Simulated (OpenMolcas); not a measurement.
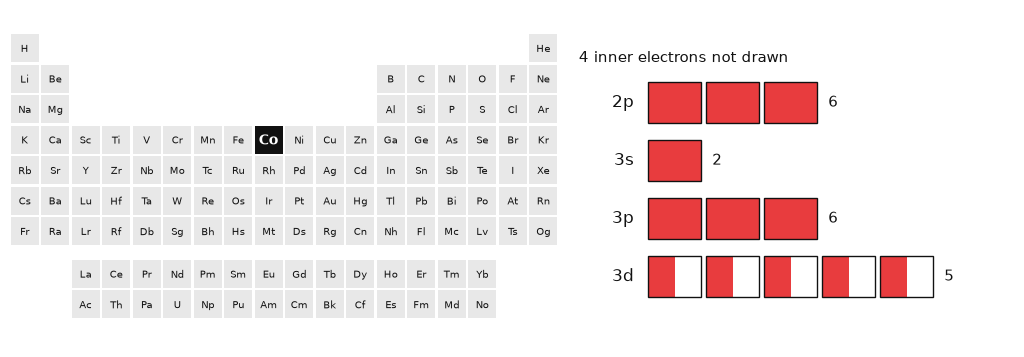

Left, the place of cobalt in the periodic table; right, the outer shells of the leading configuration of the lowest level: a box for each of the 2l + 1 orbitals, shaded by the share of the shell that is filled, with the electron count at the right.

## Multiconfigurational calculation for Co⁴⁺ (part 1 of 2)

Co⁴⁺, among 6 point charges of −1.3 e at 2.04 Å, octahedron (Oh), whose field is part of the energies. Computed at this level: state-averaged CASSCF, active space 5 electrons in the shell 3d, basis ANO-RCC-VDZP, DKH2 scalar Hamiltonian, spin-orbit coupling by RASSI with atomic mean-field integrals (OpenMolcas).

## Key numbers

- outcome: converged
- energy of the lowest spin-free term: −1396.12830 hartree
- energy of the lowest spin-orbit level: −1396.12853 hartree
- largest spread among components of a term: 0.0 cm⁻¹
- hardware: 1 thread of Arm Neoverse V2, 24 GiB of memory available, shared host
- wall time: 22 s
- peak memory: 0.35 GiB

## Notes

Without dynamic correlation the splittings between terms come out too large, often by 20 to 50 %. Caveats: point charges lack covalency, field too small at true ligand charges; small active space favours high spin, ground spin may be wrong.

## The input
```
&GATEWAY
Coord
1

Co 0.0 0.0 0.0
Basis=ANO-RCC-VDZP
Group=XYZ
NoMove
AngMom=0.0 0.0 0.0
AMFI
XField
3 Angstrom 0
2.040000 0.000000 0.000000 -1.300000
0.000000 2.040000 0.000000 -1.300000
0.000000 0.000000 2.040000 -1.300000
&SEWARD
&RASSCF
FileOrb=start.orb
Symmetry=1
Spin=6
nActEl=5 0 0
Inactive=3 6
Ras2=5 0
CIRoot=1 1 1
SDav=1
CIMx=300
Iter=120 100
PrWF=0.3
OrbListing=Nothing
MaxOrb=0
>>> COPY $Project.JobIph JOB001
&RASSCF
FileOrb=start.orb
Symmetry=1
Spin=4
nActEl=5 0 0
Inactive=3 6
Ras2=5 0
CIRoot=24 24 1
SDav=24
CIMx=300
Iter=120 100
PrWF=0.3
OrbListing=Nothing
MaxOrb=0
>>> COPY $Project.JobIph JOB002
&RASSCF
FileOrb=start.orb
Symmetry=1
Spin=2
nActEl=5 0 0
Inactive=3 6
Ras2=5 0
CIRoot=75 75 1
SDav=75
CIMx=300
Iter=120 100
PrWF=0.3
OrbListing=Nothing
MaxOrb=0
>>> COPY $Project.JobIph JOB003
&RASSI
NrOfJobIphs=3 1 24 75
1
1 2 3 4 5 6 7 8 9 10 11 12 13 14 15 16 17 18 19 20 21 22 23 24
1 2 3 4 5 6 7 8 9 10 11 12 13 14 15 16 17 18 19 20 21 22 23 24 25 26 27
28 29 30 31 32 33 34 35 36 37 38 39 40 41 42 43 44 45 46 47 48 49 50 51
52 53 54 55 56 57 58 59 60 61 62 63 64 65 66 67 68 69 70 71 72 73 74 75
IphNames
JOB001
JOB002
JOB003
EJob
SpinOrbit
DIPRint=1.0
SOCoupling=1000.0
Subsets=2
Property=9
'ANGMOM' 1 'ANGMOM' 2 'ANGMOM' 3 'MLTPL  1' 1 'MLTPL  1' 2 'MLTPL  1' 3
'AMFI' 1 'AMFI' 2 'AMFI' 3
SOProperty=3
'ANGMOM' 1 'ANGMOM' 2 'ANGMOM' 3
```

The file start.orb holds starting orbitals from an earlier step. A driver script formed the levels outside the program, from RASSI's spin-orbit matrix and the active-space energies, averaged over the components of each term or state.

Command:
```bash
OMP_NUM_THREADS=1 MOLCAS_MEM=1689 MOLCAS_PROJECT=a pymolcas a.inp > a.log  # once for each step of the input, in one work folder
```

## Log (extracts)
```
--- SEWARD ---
Basis set label: CO.ANO-RCC...5S4P2D1F.

      Electronic valence basis set:
      ------------------
      Associated Effective Charge  27.000000 au
      Associated Actual Charge     27.000000 au
      Nuclear Model: Point charge

      Shell  nPrim  nBasis  Cartesian Spherical Contaminant
         s      21       5        X
         p      15       4        X
         d      10       2                 X
         f       6       1                 X
                  Relativistic Douglas-Kroll-Hess integrals:
                    - DKH order of Hamiltonian: 2
                    - DKH order of Properties : 0
                  Atomic mean-field integrals
--- RASSCF ---
Wave function specifications:
      -----------------------------

      Number of closed shell electrons          18
      Number of electrons in active shells       5
      Max number of holes in RAS1 space          0
      Max nr of electrons in RAS3 space          0
      Number of inactive orbitals                9
      Number of active orbitals                  5
      Number of secondary orbitals              20
      Spin quantum number                      2.5
      State symmetry                             1
Orbital specifications:
      -----------------------

      Symmetry species                           1   2
                                                ag  au
      Frozen orbitals                            0   0
      Inactive orbitals                          3   6
      Active orbitals                            5   0
      RAS1 orbitals                              0   0
      RAS2 orbitals                              5   0
      RAS3 orbitals                              0   0
      Secondary orbitals                         7  13
      Deleted orbitals                           0   0
      Number of basis functions                 15  19
      Number of CSFs                             1
      Number of root(s) required                 1
      Iter CI   SX   CI       RASSCF       Energy    max ROT     max BLB   max BLB  Level Ln srch  Step   QN
          iter iter root      energy       change     param      element    value   shift minimum  type update
 Nr of preliminary CI iterations:   1
      Total energies have been shifted. Add                -1000.00 au
        1   1    5    1  -395.36001221    0.00E+00  -2.22E-01*   5  11 2 -7.19E-01*  0.00   0.00    SX    NO
        2   1    5    1  -396.09883682   -7.39E-01*  2.76E-02    6  12 2  3.22E-01*  0.00   0.00    SX    NO
        3   1    4    1  -396.12399811   -2.52E-02*  2.44E-02    5  11 2 -5.43E-02*  0.00   0.00    SX    NO
        4   1    4    1  -396.12722226   -3.22E-03*  1.13E-02    6  12 2  3.94E-02*  0.00   0.00    SX    NO
        5   1    4    1  -396.12800157   -7.79E-04*  3.92E-03    6  12 2 -1.91E-02*  0.00   0.66    QN   YES
        6   1    3    1  -396.12829785   -2.96E-04* -1.16E-04    4  11 1  2.99E-04*  0.00   1.02    QN   YES
        7   1    3    1  -396.12829802   -1.77E-07* -1.98E-06    5  11 2  1.87E-05   0.00   1.01    QN   YES
        8   1    2    1  -396.12829802   -1.80E-10   1.73E-07    6  12 2  1.99E-06   0.00   1.11    QN   YES
      Convergence after  8 iterations
        9   1    2    1  -396.12829802   -2.50E-12   1.73E-07    3   9 1 -2.05E-08   0.00   1.11    QN   YES
      Natural orbitals and occupation numbers for root  1
      sym 1:   1.000000   1.000000   1.000000   1.000000   1.000000
::    RASSCF root number  1 Total energy:  -1396.12829802
--- RASSCF ---
Wave function specifications:
      -----------------------------

      Number of closed shell electrons          18
      Number of electrons in active shells       5
      Max number of holes in RAS1 space          0
      Max nr of electrons in RAS3 space          0
      Number of inactive orbitals                9
      Number of active orbitals                  5
      Number of secondary orbitals              20
      Spin quantum number                      1.5
      State symmetry                             1
Orbital specifications:
      -----------------------

      Symmetry species                           1   2
                                                ag  au
      Frozen orbitals                            0   0
      Inactive orbitals                          3   6
      Active orbitals                            5   0
      RAS1 orbitals                              0   0
      RAS2 orbitals                              5   0
      RAS3 orbitals                              0   0
      Secondary orbitals                         7  13
      Deleted orbitals                           0   0
      Number of basis functions                 15  19
      Number of CSFs                            24
      Number of root(s) required                24
      Iter CI   SX   CI       RASSCF       Energy    max ROT     max BLB   max BLB  Level Ln srch  Step   QN
          iter iter root      energy       change     param      element    value   shift minimum  type update
 Nr of preliminary CI iterations:   1
      Total energies have been shifted. Add                -1000.00 au
        1   1    3    0  -395.88311393    0.00E+00   1.38E-02    7  14 1 -2.53E-02*  0.00   0.00    SX    NO
        2   1    4    0  -395.88422727   -1.11E-03* -4.77E-03    6  10 2 -2.02E-02*  0.00   0.00    SX    NO
        3   1    4    0  -395.88439428   -1.67E-04* -2.72E-03    6  10 2  8.41E-03*  0.00   0.00    SX    NO
        4   1    4    0  -395.88443709   -4.28E-05*  1.38E-03    6  10 2 -4.57E-03*  0.00   0.00    SX    NO
        5   1    4    0  -395.88444863   -1.15E-05*  4.73E-04    6  10 2  2.35E-03*  0.00   0.66    QN   YES
        6   1    2    0  -395.88445285   -4.22E-06*  7.93E-07    6  10 2  2.91E-06   0.00   1.00    QN   YES
        7   1    2    0  -395.88445285   -9.09E-12   1.43E-08    6   7 2  1.17E-07   0.00   1.01    QN   YES
      Convergence after  7 iterations
        8   1    2    0  -395.88445285   -2.50E-12   1.43E-08    6   7 2  1.20E-08   0.00   1.01    QN   YES
      Natural orbitals and occupation numbers for root  1
      sym 1:   0.713789   1.283240   0.964202   1.030797   1.007972
      Natural orbitals and occupation numbers for root  2
      sym 1:   1.273843   1.043041   0.953988   1.005791   0.723338
      Natural orbitals and occupation numbers for root  3
      sym 1:   1.295539   0.975762   1.019405   0.702925   1.006367
::    RASSCF root number  1 Total energy:  -1395.93659331
::    RASSCF root number  2 Total energy:  -1395.93659331
::    RASSCF root number  3 Total energy:  -1395.93659331
::    RASSCF root number  4 Total energy:  -1395.93600690
::    RASSCF root number  5 Total energy:  -1395.93600690
::    RASSCF root number  6 Total energy:  -1395.93600690
::    RASSCF root number  7 Total energy:  -1395.93572527
::    RASSCF root number  8 Total energy:  -1395.93572527
::    RASSCF root number  9 Total energy:  -1395.93558084
::    RASSCF root number 10 Total energy:  -1395.90496408
::    RASSCF root number 11 Total energy:  -1395.90496408
::    RASSCF root number 12 Total energy:  -1395.90496408
::    RASSCF root number 13 Total energy:  -1395.88950778
::    RASSCF root number 14 Total energy:  -1395.88950778
::    RASSCF root number 15 Total energy:  -1395.88950778
::    RASSCF root number 16 Total energy:  -1395.88892879
::    RASSCF root number 17 Total energy:  -1395.88892879
::    RASSCF root number 18 Total energy:  -1395.80652489
::    RASSCF root number 19 Total energy:  -1395.80652489
::    RASSCF root number 20 Total energy:  -1395.80652489
::    RASSCF root number 21 Total energy:  -1395.80544981
::    RASSCF root number 22 Total energy:  -1395.80544981
::    RASSCF root number 23 Total energy:  -1395.80544981
::    RASSCF root number 24 Total energy:  -1395.80483920
--- RASSCF ---
Wave function specifications:
      -----------------------------

      Number of closed shell electrons          18
      Number of electrons in active shells       5
      Max number of holes in RAS1 space          0
      Max nr of electrons in RAS3 space          0
      Number of inactive orbitals                9
      Number of active orbitals                  5
      Number of secondary orbitals              20
      Spin quantum number                      0.5
      State symmetry                             1
Orbital specifications:
      -----------------------

      Symmetry species                           1   2
                                                ag  au
      Frozen orbitals                            0   0
      Inactive orbitals                          3   6
      Active orbitals                            5   0
      RAS1 orbitals                              0   0
      RAS2 orbitals                              5   0
      RAS3 orbitals                              0   0
      Secondary orbitals                         7  13
      Deleted orbitals                           0   0
      Number of basis functions                 15  19
      Number of CSFs                            75
      Number of root(s) required                75
      Iter CI   SX   CI       RASSCF       Energy    max ROT     max BLB   max BLB  Level Ln srch  Step   QN
          iter iter root      energy       change     param      element    value   shift minimum  type update
 Nr of preliminary CI iterations:   1
      Total energies have been shifted. Add                -1000.00 au
        1   1    3    0  -395.73895518    0.00E+00  -8.19E-03    5  12 1 -1.51E-02*  0.00   0.00    SX    NO
        2   1    4    0  -395.73936464   -4.09E-04* -2.81E-03    6  10 2 -1.23E-02*  0.00   0.00    SX    NO
        3   1    4    0  -395.73942516   -6.05E-05*  1.61E-03    6  10 2  5.06E-03*  0.00   0.00    SX    NO
        4   1    4    0  -395.73944062   -1.55E-05*  8.14E-04    6  10 2 -2.76E-03*  0.00   0.00    SX    NO
        5   1    4    0  -395.73944476   -4.14E-06* -2.78E-04    6  10 2  1.41E-03*  0.00   0.66    QN   YES
        6   1    2    0  -395.73944627   -1.51E-06* -3.75E-07    5  12 1 -9.41E-07   0.00   1.00    QN   YES
        7   1    2    0  -395.73944627   -4.32E-12   1.61E-08    6  10 2 -1.03E-07   0.00   1.01    QN   YES
      Convergence after  7 iterations
        8   1    2    0  -395.73944627    2.05E-12   1.61E-08    6  10 2 -1.01E-08   0.00   1.01    QN   YES
      Natural orbitals and occupation numbers for root  1
      sym 1:   0.812650   1.155573   1.158351   0.838856   1.034571
      Natural orbitals and occupation numbers for root  2
      sym 1:   0.819417   1.179632   1.013481   1.165223   0.822246
      Natural orbitals and occupation numbers for root  3
      sym 1:   1.179854   0.819092   1.011356   0.821885   1.167813
::    RASSCF root number  1 Total energy:  -1395.85493754
::    RASSCF root number  2 Total energy:  -1395.85493754
::    RASSCF root number  3 Total energy:  -1395.85493754
::    RASSCF root number  4 Total energy:  -1395.85476263
::    RASSCF root number  5 Total energy:  -1395.85447120
::    RASSCF root number  6 Total energy:  -1395.85447120
::    RASSCF root number  7 Total energy:  -1395.85447120
::    RASSCF root number  8 Total energy:  -1395.85441125
::    RASSCF root number  9 Total energy:  -1395.85441125
::    RASSCF root number 10 Total energy:  -1395.85441125
::    RASSCF root number 11 Total energy:  -1395.85434182
::    RASSCF root number 12 Total energy:  -1395.85434182
::    RASSCF root number 13 Total energy:  -1395.85385617
::    RASSCF root number 14 Total energy:  -1395.82003713
::    RASSCF root number 15 Total energy:  -1395.82003713
::    RASSCF root number 16 Total energy:  -1395.82003713
::    RASSCF root number 17 Total energy:  -1395.81735225
::    RASSCF root number 18 Total energy:  -1395.81735225
::    RASSCF root number 19 Total energy:  -1395.81117175
::    RASSCF root number 20 Total energy:  -1395.81117175
::    RASSCF root number 21 Total energy:  -1395.81117175
::    RASSCF root number 22 Total energy:  -1395.81084477
::    RASSCF root number 23 Total energy:  -1395.80867818
::    RASSCF root number 24 Total energy:  -1395.80867818
::    RASSCF root number 25 Total energy:  -1395.80867818
::    RASSCF root number 26 Total energy:  -1395.79180530
::    RASSCF root number 27 Total energy:  -1395.79180530
::    RASSCF root number 28 Total energy:  -1395.79180530
::    RASSCF root number 29 Total energy:  -1395.79138044
::    RASSCF root number 30 Total energy:  -1395.79138044
```

(Continued in part 2.)
